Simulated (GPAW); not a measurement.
# Ti K-edge XANES of LiTiFeO4 (P1), part 2 of 3

What does one-electron theory with a core hole give for the Ti K edge of LiTiFeO4 (P1)?

GPAW 26.7.0; X-ray absorption from dipole matrix elements to empty bands, plane-wave PAW LDA+U.

So far. Step 2 (Ground state of the crystal): The mesh shows a gap of 1.17 eV, so the hole is first treated in a charged cell, without the excited electron. Step 3 (Spectrum without a core hole, Ti atom 2): Main maxima below 30 eV (height): 1.6 eV (0.28), 4.6 eV (0.57), 7.9 eV (0.35), 17.2 eV (2.78) and 26.0 eV (1.43). A K edge sees empty p states.

**4. Reference energy of the supercell**

Level of this step: plane-wave PAW DFT, LDA+U, self-consistent field (GPAW).

The photon energy needs a difference of total energies, so the cell and mesh of the coming hole run are first run without a hole.

Input file scf.py:

```python
import numpy as np
from ase import Atoms
from ase.parallel import parprint, paropen
from gpaw import GPAW, PW, FermiDirac, Mixer, MixerDif, setup_paths
from gpaw.test import gen
setup_paths.insert(0, '.')
gen('Ti', name='nch1s', xcname='LDA', corehole=(1, 0, 0), write_xml=True)
from gpaw.mpi import world
world.barrier()

atoms = Atoms('Fe2Ti2O8Li2',
    cell=[[1.97124332, -1.99948025, -4.66820179],
     [-1.98323856, 1.99111148, -4.66820179],
     [3.95139635, 3.99059173, 0]],
    scaled_positions=[[0.469638, 0.510787, 0.479046],
     [0.969638, 0.010787, 0.979046],
     [0.986606, 0.480161, 0.245746],
     [0.486606, 0.980161, 0.745746],
     [0.743363, 0.786632, 0.978744],
     [0.243363, 0.286632, 0.478744],
     [0.1747775, 0.7171945, 0.2287565],
     [0.6747775, 0.2171945, 0.7287565],
     [0.6913745, 0.7281445, 0.4837165],
     [0.1913745, 0.2281445, 0.9837165],
     [0.751505, 0.291674, 0.230315],
     [0.251505, 0.791674, 0.730315],
     [0.938688, 0.979455, 0.478676],
     [0.438688, 0.479455, 0.978676]],
    magmoms=[4.0, 4.0, 0.0, 0.0, 0.0, 0.0, 0.0, 0.0, 0.0, 0.0, 0.0, 0.0, 0.0, 0.0],
    pbc=True)
atoms.calc = calc = GPAW(legacy_gpaw=True, mode=PW(500, force_complex_dtype=True), xc='LDA', setups={'Fe': ':d,4.3', 2: 'nch1s'},
    kpts={'size': (3, 3, 2), 'gamma': True}, occupations=FermiDirac(0.02),
    charge=0, mixer=MixerDif(0.05, 8, 50), maxiter=150,
    convergence={'density': 0.0001, 'eigenstates': 1e-6}, txt='scf.txt')
energy = atoms.get_potential_energy() + calc.get_reference_energy()
ef = calc.get_fermi_level()
out = dict(energy=energy, fermi=ef, forces=atoms.get_forces().tolist(), magmoms=atoms.get_magnetic_moments().tolist())
parprint(f'all-electron energy {energy:.4f} eV, Fermi level {ef:.4f} eV')
ev = np.array([[calc.get_eigenvalues(k, s) for k in range(len(calc.get_ibz_k_points()))] for s in range(calc.get_number_of_spins())])
out['homo'], out['lumo'], out['counts'] = ev[ev < ef].max(), ev[ev > ef].min(), sorted(set((ev < ef).sum((0, 2)).tolist()))
out['filled'] = (ev[:, 0] < ef).sum(1).tolist()
import json
with paropen('out.json', 'w') as f:
    json.dump(out, f)
```

Launch:

```sh
> OMP_NUM_THREADS=1 mpirun -n 2 gpaw python scf.py
```

Numbers of over 12 decimals in the logs are rounded to 6 here.

Log:

```text
Input parameters:
  convergence: {density: 0.0001,
                eigenstates: 1e-06}
  kpts: {gamma: True,
         size: (3, 3, 2)}
  maxiter: 150
  mixer: {backend: pulay,
          beta: 0.05,
          method: difference,
          nmaxold: 8,
          weight: 50}
  mode: {ecut: 500.0,
         force_complex_dtype: True,
         name: pw}
  occupations: {fixmagmom: False,
                name: fermi-dirac,
[...]
4s(2) :    -0.168799     0.990650
3p(6) :    -1.425558     0.436626
4p(0) :    -0.056429     0.981035
3d(2) :    -0.164024     0.588737
*d    :     0.835976
--------------------------------

Diagonalizing with gridspacing h=0.050

state   all-electron     PAW
-------------------------------
3s:      -2.287902    -2.288205
3p:      -1.425558    -1.426242
3d:      -0.164024    -0.164519
*f:                    0.065395
-------------------------------
all-electron energy -132197.7453 eV, Fermi level 4.9448 eV
[key lines of the parts left out:]
Converged after 27 iterations.
Dipole moment: (11.629125, 8.153158, -7.622611) |e|*Ang
Free energy:   -111.486298
Fermi level: 4.94481
```

The job ended after 99 s (2 MPI ranks of Arm Neoverse V2, shared host; peak memory 0.4 GiB).

Reference energy: -132197.745 eV with the cores included.

**5. Spectrum with FCH, Ti atom 2**

The holes are 5.4 Å apart. In GPAW the data set carries the hole's charge, so charge=0 means a charged cell and charge=-1 a neutral one. The excited electron is left out and a uniform background balances the charge. After the field has converged, empty bands are computed with the density fixed and the dipole matrix elements are summed.

Input file xas.py:

```python
import numpy as np
from ase import Atoms
from ase.parallel import parprint, paropen
from gpaw import GPAW, PW, FermiDirac, Mixer, MixerDif, setup_paths
from gpaw.test import gen
setup_paths.insert(0, '.')
gen('Ti', name='fch1s', xcname='LDA', corehole=(1, 0, 1), write_xml=True)
from gpaw.mpi import world
world.barrier()

atoms = Atoms('Fe2Ti2O8Li2',
    cell=[[1.97124332, -1.99948025, -4.66820179],
     [-1.98323856, 1.99111148, -4.66820179],
     [3.95139635, 3.99059173, 0]],
    scaled_positions=[[0.469638, 0.510787, 0.479046],
     [0.969638, 0.010787, 0.979046],
     [0.986606, 0.480161, 0.245746],
     [0.486606, 0.980161, 0.745746],
     [0.743363, 0.786632, 0.978744],
     [0.243363, 0.286632, 0.478744],
     [0.1747775, 0.7171945, 0.2287565],
     [0.6747775, 0.2171945, 0.7287565],
     [0.6913745, 0.7281445, 0.4837165],
     [0.1913745, 0.2281445, 0.9837165],
     [0.751505, 0.291674, 0.230315],
     [0.251505, 0.791674, 0.730315],
     [0.938688, 0.979455, 0.478676],
     [0.438688, 0.479455, 0.978676]],
    magmoms=[4.0, 4.0, 0.0, 0.0, 0.0, 0.0, 0.0, 0.0, 0.0, 0.0, 0.0, 0.0, 0.0, 0.0],
    pbc=True)
atoms.calc = calc = GPAW(legacy_gpaw=True, mode=PW(500, force_complex_dtype=True), xc='LDA', setups={'Fe': ':d,4.3', 2: 'fch1s'},
    kpts={'size': (3, 3, 2), 'gamma': True}, occupations=FermiDirac(0.02),
    charge=0, mixer=MixerDif(0.05, 8, 50), maxiter=150,
    convergence={'density': 0.0001, 'eigenstates': 1e-6}, txt='scf.txt')
energy = atoms.get_potential_energy() + calc.get_reference_energy()
ef = calc.get_fermi_level()
out = dict(energy=energy, fermi=ef, forces=atoms.get_forces().tolist(), magmoms=atoms.get_magnetic_moments().tolist())
parprint(f'all-electron energy {energy:.4f} eV, Fermi level {ef:.4f} eV')
ev = np.array([[calc.get_eigenvalues(k, s) for k in range(len(calc.get_ibz_k_points()))] for s in range(calc.get_number_of_spins())])
out['homo'], out['lumo'], out['counts'] = ev[ev < ef].max(), ev[ev > ef].min(), sorted(set((ev < ef).sum((0, 2)).tolist()))
out['filled'] = (ev[:, 0] < ef).sum(1).tolist()

from ase.units import Ha
from gpaw.xas import dipole_matrix_elements
nb = int(calc.get_number_of_electrons() / 2) + 111
top, nb = nb, nb + 8 + nb // 12
nscf = calc.fixed_density(kpts={'size': (3, 3, 3), 'gamma': True}, nbands=nb,
    convergence={'bands': top, 'eigenstates': 1e-5}, maxiter=60, txt='nscf.txt')
cell = atoms.cell.array
ops = [cell.T @ U.T @ np.linalg.inv(cell.T) for U in nscf.wfs.kd.symmetry.op_scc]
filled = [50, 40]  # bands filled in the ground state, by spin
E = np.arange(-6, 34, 0.1)
fwhm = np.interp(E, [4, 25], [0.94, 3.5])
Y, X, zero, highest = 0, 0, 1e9, 1e9
for spin in range(nscf.get_number_of_spins()):
    wfs = nscf.wfs
    A = dipole_matrix_elements(wfs.setups[2])
    eps = np.zeros((wfs.kd.nibzkpts, nb))
    d = np.zeros((3, A.shape[1], wfs.kd.nibzkpts, nb), complex)
    for kpt in wfs.kpt_u:
        if kpt.s == spin and 2 in kpt.P_ani:
            eps[kpt.k] = kpt.eps_n * Ha
            d[:, :, kpt.k] = (kpt.weight * wfs.nspins / 2) ** 0.5 * np.inner(A, kpt.P_ani[2])
    world.sum(eps)
    world.sum(d)
    T = np.einsum('amkn,bmkn->abkn', d, d.conj()).real
    T = sum(np.einsum('ai,ijkn,bj->abkn', R, T, R) for R in ops) / len(ops)
    empty = np.ones_like(eps, bool) & (np.arange(nb) >= filled[spin])
    zero, highest = min(zero, eps[empty].min()), min(highest, eps[:, top - 1].min())
    lines = [(eps, T, empty)] if spin == 0 else lines + [(eps, T, empty)]
for eps, T, empty in lines:
    f = np.einsum('aakn->akn', T).reshape(3, -1)
    x = eps.ravel() - zero
    w = np.interp(x, E, fwhm) / 2.35482
    g = np.exp(-0.5 * ((E[:, None] - x) / w) ** 2) / (w * (2 * np.pi) ** 0.5)
    Y = Y + (f * empty.ravel()) @ g.T
    X = X + (f * ~empty.ravel()) @ g.T
out.update(E=E.round(2).tolist(), xas=Y.tolist(), xes=X.tolist(), zero=zero, valid=highest - zero, nk=len(eps), nb=nb)
for i in range(0, len(E), 10):
    parprint(f'{E[i]:7.2f}', *(f'{v:10.3e}' for v in Y[:, i]))
import json
with paropen('out.json', 'w') as f:
    json.dump(out, f)
```

Launch:

```sh
> OMP_NUM_THREADS=1 mpirun -n 2 gpaw python xas.py
```

Log:

```text
Input parameters:
  convergence: {density: 0.0001,
                eigenstates: 1e-06}
  kpts: {gamma: True,
         size: (3, 3, 2)}
  maxiter: 150
  mixer: {backend: pulay,
          beta: 0.05,
          method: difference,
          nmaxold: 8,
          weight: 50}
  mode: {ecut: 500.0,
         force_complex_dtype: True,
         name: pw}
  occupations: {fixmagmom: False,
                name: fermi-dirac,
                width: 0.02}
  setups: {2: fch1s,
           Fe: :d,4.3}

Initialize ...

[... PAW data sets ...]

Reference energy: -127103.919656  # eV

Spin-polarized calculation.
Initial magnetic moment: 8.000000

[... convergence settings ...]
Symmetries present (total): 1
  [... symmetry matrices ...]

18 k-points: 3 x 3 x 2 Monkhorst-Pack grid + [0.000000,0.000000,1/4]
10 k-points in the irreducible part of the Brillouin zone
       k-points in crystal coordinates                weights
   0:     0.00000000    0.00000000    0.00000000          1/18
   1:     0.00000000    0.00000000    0.50000000          1/18
   2:     0.00000000    0.33333333    0.00000000          2/18
   3:     0.00000000    0.33333333    0.50000000          2/18
   4:     0.33333333   -0.33333333    0.00000000          2/18
   5:     0.33333333   -0.33333333    0.50000000          2/18
   6:     0.33333333    0.00000000    0.00000000          2/18
   7:     0.33333333    0.00000000    0.50000000          2/18
   8:     0.33333333    0.33333333    0.00000000          2/18
   9:     0.33333333    0.33333333    0.50000000          2/18

Wave functions: Plane wave expansion
  Cutoff energy: 500.000 eV
  Number of coefficients (min, max): 3716, 3751
  Pulay-stress correction: 0.000000 eV/Ang^3 (de/decut=0.000000)
  Using FFTW library
  Wavefunction extrapolation:
    Improved wavefunction reuse through dual PAW basis

Occupation numbers: Fermi-Dirac:
  width: 0.0200  # eV

Eigensolver
   Davidson(niter=2)

Densities:
  Coarse grid: 30*30*30 grid
  Fine grid: 60*60*60 grid
  Total Charge: 1.000000

Density mixing:
  Method: difference
  Backend: pulay
  Linear mixing parameter: 0.05
  old densities: 8
  Width of damping distribution: 1.1
  Damping of long wavelength oscillations: 50

[... Hamiltonian set-up ...]
Number of atoms: 14
Number of atomic orbitals: 84
Number of bands in calculation: 63
Number of valence electrons: 90
Bands to converge: occupied

... initialized

Initializing position-dependent things.

Density initialized from atomic densities
Creating initial wave functions:
  63 bands from LCAO basis set

                   O

             O
                   Li
        O    Fe   O    Fe

            O  Ti  O
             O

            Ti
             Li

Atomic positions and initial magnetic moments

Positions:
   0 Fe     1.805659    1.989679   -4.576822    ( 0.0000,  0.0000,  4.0000)
   1 Fe     5.758598    1.989679   -4.576822    ( 0.0000,  0.0000,  4.0000)
   2 Ti     1.963607   -0.035973   -6.847164    ( 0.0000,  0.0000,  0.0000)
   3 Ti     1.962064    3.954619   -6.847164    ( 0.0000,  0.0000,  0.0000)
   4 O      3.772676    3.985700   -7.142325    ( 0.0000,  0.0000,  0.0000)
   5 O      1.802975    1.994589   -2.474124    ( 0.0000,  0.0000,  0.0000)
   6 O     -0.173931    1.991424   -4.163905    ( 0.0000,  0.0000,  0.0000)
[...]
11 O      1.811463    3.987821   -4.869770    ( 0.0000,  0.0000,  0.0000)
  12 Li     1.799328    1.983516   -8.954279    ( 0.0000,  0.0000,  0.0000)
  13 Li     3.781024    3.982997   -4.286077    ( 0.0000,  0.0000,  0.0000)

Unit cell:
           periodic     x           y           z      points  spacing
  1. axis:    yes    1.971243   -1.999480   -4.668202    30     0.1604
  2. axis:    yes   -1.983239    1.991111   -4.668202    30     0.1605
  3. axis:    yes    3.951396    3.990592    0.000000    30     0.1872

  Lengths:   5.447553   5.448841   5.615902
[...]
Local magnetic moments:
   0 Fe ( 0.000000,  0.000000,  4.217968)
   1 Fe ( 0.000000,  0.000000,  4.219820)
   2 Ti ( 0.000000,  0.000000,  0.085252)
   3 Ti ( 0.000000,  0.000000,  0.022346)
   4 O  ( 0.000000,  0.000000,  0.073584)
   5 O  ( 0.000000,  0.000000,  0.049272)
   6 O  ( 0.000000,  0.000000,  0.119452)
   7 O  ( 0.000000,  0.000000,  0.129387)
   8 O  ( 0.000000,  0.000000,  0.086361)
   9 O  ( 0.000000,  0.000000,  0.074083)
  10 O  ( 0.000000,  0.000000,  0.123694)
  11 O  ( 0.000000,  0.000000,  0.135849)
  12 Li ( 0.000000,  0.000000,  0.000888)
  13 Li ( 0.000000,  0.000000,  0.000815)

Energy contributions relative to reference atoms: (reference = -127103.919656)

Kinetic:        +40.722965
Potential:      -66.393366
External:        +0.000000
XC:            -124.619845
Entropy (-ST):   -0.000001
Local:           +0.285270
SIC:             +0.000000
--------------------------
Free energy:   -150.004978
Extrapolated:  -150.004978

Spin contamination: 1.399664 electrons
Showing only first 2 kpts
                      Up                     Down
 Kpt  Band  Eigenvalues  Occupancy  Eigenvalues  Occupancy
  0    43      2.70411    1.00000      5.61458    0.00000
  0    44      2.78947    1.00000      6.21718    0.00000
  0    45      2.89474    1.00000      6.26178    0.00000
  0    46      2.95042    1.00000      6.36122    0.00000

  1    43      2.47735    1.00000      5.91676    0.00000
  1    44      2.97086    1.00000      6.08810    0.00000
  1    45      3.03939    1.00000      6.12593    0.00000
  1    46      3.12219    1.00000      6.16823    0.00000

Fermi level: 4.38522

Gap: 0.435 eV
Transition (v -> c):
  (s=0, k=8, n=49, [0.33, 0.33, 0.00]) -> (s=0, k=0, n=50, [0.00, 0.00, 0.00])
Direct/indirect transitions are different
Direct gap: 0.453 eV
Transition at: (s=0, k=0, n=49, [0.00, 0.00, 0.00])

Forces in eV/Ang:
  0 Fe    0.34018    0.33027   -0.37342
  1 Fe   -0.32991   -0.31775    0.29229
  2 Ti    1.20191   -0.38316   -0.07185
  3 Ti    0.85543   -0.21858   -0.03110
  4 O     0.33295    0.05557   -0.13294
  5 O    -2.46924   -0.03322    0.27437
  6 O     0.13544    0.01076    1.40294
[...]
11 O    -0.02782   -0.02956   -0.49569
 12 Li    0.11053    0.08292    0.02494
 13 Li   -0.09004   -0.07290   -0.04237
Scalar-relativistic atomic LDA calculation for Ti (Titanium, Z=22)
Core hole in 1s state (1s occupation: 1.0)
600 radial gridpoints.
|------------------------------------------------|
|------------------------------------------------|
[... the atom generator's iteration count ...]

Energy contributions:
-------------------------
Kinetic:     +672.671614
XC:           -34.028348
Potential:  -1307.172598
-------------------------
Total:       -668.529332

state      eigenvalue         ekin         rmax
-----------------------------------------------
1s^1.0 :  -187.828620   240.500426        0.045
2s^2.0 :   -22.002726    43.832967        0.262
2p^6.0 :   -18.989232    43.629197        0.209
3s^2.0 :    -2.983269     9.467322        0.829
3p^6.0 :    -2.108060     8.391345        0.840
3d^2.0 :    -0.666650     5.344221        0.850
4s^2.0 :    -0.460559     1.379460        2.509
4p^0.0 :    -0.300118     0.992184        2.957
-----------------------------------------------
(units: Bohr and Hartree)

Generating PAW setup
Kinetic energy of the core from tauc = 593.006444694578
Cutoffs:
rc(s)=2.400
rc(p)=2.000
rc(d)=2.000
rc(vbar)=1.800
rc(comp)=2.300
rc(nct)=2.400

Kinetic energy of the core states: 589.941539
Charge: 1.0
Core electrons: 9.0
Valence electrons: 12.0
Pseudo-core charge: 0.000000
Shape function alpha=1.890
Pseudo-electron charge 5.350237
state    eigenvalue         norm
--------------------------------
3s(2) :    -2.983269     0.223229
4s(2) :    -0.460559     1.020774
3p(6) :    -2.108060     0.336604
4p(0) :    -0.300118     0.967107
3d(2) :    -0.666650     0.421304
*d    :     0.333350
--------------------------------

Diagonalizing with gridspacing h=0.050

state   all-electron     PAW
-------------------------------
3s:      -2.983269    -2.983558
3p:      -2.108060    -2.108705
3d:      -0.666650    -0.667242
*f:                   -0.026873
-------------------------------
all-electron energy -127253.9246 eV, Fermi level 4.3852 eV
  -6.00  2.066e-59  2.201e-59  1.147e-59
  -5.00  2.494e-44  4.359e-44  1.678e-44
  -4.00  6.244e-32  1.738e-31  5.113e-32
  -3.00  3.409e-22  1.367e-21  3.287e-22
  -2.00  4.646e-15  2.103e-14  4.692e-15
  -1.00  2.266e-10  6.491e-10  1.798e-10
  -0.00  4.752e-08  4.681e-08  2.519e-08
[...]
31.00  1.079e-06  1.164e-06  1.284e-06
  32.00  1.095e-06  1.284e-06  1.541e-06
  33.00  1.095e-06  1.274e-06  1.604e-06
[key lines of the parts left out:]
Converged after 22 iterations.
Dipole moment: (11.581261, 8.161040, -7.402690) |e|*Ang
```

Run time: 4.8 min. Hardware: 2 MPI ranks; peak memory 0.65 GiB; 9.7 min of CPU time.

The Ti K spectrum, Ti atom 2, full core hole (charged cell) (energy from the lowest empty level; intensity scaled to a mean of 1 over the first 20 eV; polarised curves are means over the symmetry-equivalent atoms):

| E (eV) | isotropic | ε ∥ x | ε ∥ y | ε ∥ z |
| --- | --- | --- | --- | --- |
| -2.0 | 0.00 | 0.00 | 0.00 | 0.00 |
| -0.5 | 0.01 | 0.01 | 0.02 | 0.01 |
| 1.0 | 0.05 | 0.08 | 0.04 | 0.03 |
| 2.5 | 0.35 | 0.72 | 0.17 | 0.15 |
| 4.0 | 0.06 | 0.10 | 0.06 | 0.01 |
| 5.5 | 0.26 | 0.36 | 0.28 | 0.12 |
| 7.0 | 0.11 | 0.09 | 0.09 | 0.16 |
| 8.5 | 0.37 | 0.26 | 0.34 | 0.51 |
| 10.0 | 0.36 | 0.30 | 0.39 | 0.39 |
| 11.5 | 0.43 | 0.44 | 0.48 | 0.38 |
| 13.0 | 1.07 | 1.32 | 1.10 | 0.79 |
| 14.5 | 1.95 | 2.57 | 1.94 | 1.34 |
| 16.0 | 2.54 | 2.53 | 2.63 | 2.46 |
| 17.5 | 3.02 | 2.19 | 3.38 | 3.50 |
| 19.0 | 2.42 | 1.76 | 2.58 | 2.91 |
| 20.5 | 1.84 | 1.51 | 1.74 | 2.26 |
| 22.0 | 1.47 | 1.37 | 1.45 | 1.59 |
| 23.5 | 1.22 | 1.25 | 1.33 | 1.10 |
| 25.0 | 1.21 | 1.21 | 1.30 | 1.11 |
| 26.5 | 1.29 | 1.30 | 1.36 | 1.23 |
| 28.0 | 1.26 | 1.32 | 1.29 | 1.16 |
| 29.5 | 1.28 | 1.35 | 1.28 | 1.21 |
| 31.0 | 1.55 | 1.42 | 1.53 | 1.69 |

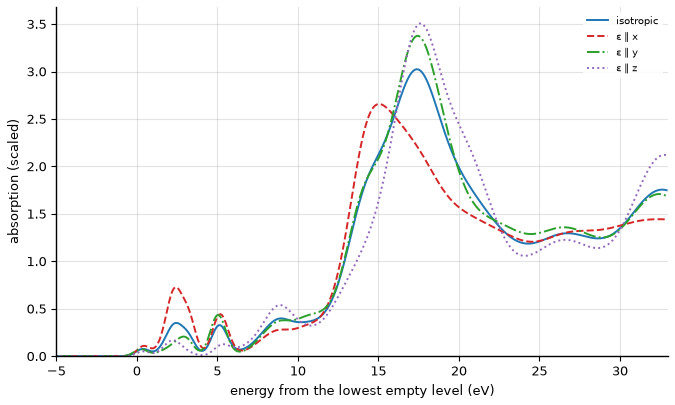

The Ti K edge, Ti atom 2, full core hole (charged cell): main maxima at 2.5, 5.1 and 17.4 eV.

Main maxima below 30 eV (height): 2.5 eV (0.35), 5.1 eV (0.33) and 17.4 eV (3.02). 

The hole costs E(hole) − E(ground) = 4943.82 eV, and the lowest empty level of the hole cell on the spectrum's mesh lies at 4.60 eV, which puts the zero at 4948.42 eV.

[end of part 2 of 3]

[Banner, clock and machine lines of the logs are left out without a mark of their own.]

[Logs are printed without paths, hosts, clocks, repeated set-up lines and the standing remarks that a program may print on its own settings, such as how far it seeks lower states.]

[Hosts, paths, dates, database ids (printed as entryN), source tags and the programs' standing remarks are cut or masked in the printed files.]

[Lists of maxima count a maximum above −3 eV only where it reaches 4 % of the highest in the window and stands out from its surroundings by 2 % of it (1.5 % where it reaches 55 %); shoulders and weaker maxima are passed over, and of the rest the first, up to two pre-edge ones and the few strongest are named.]
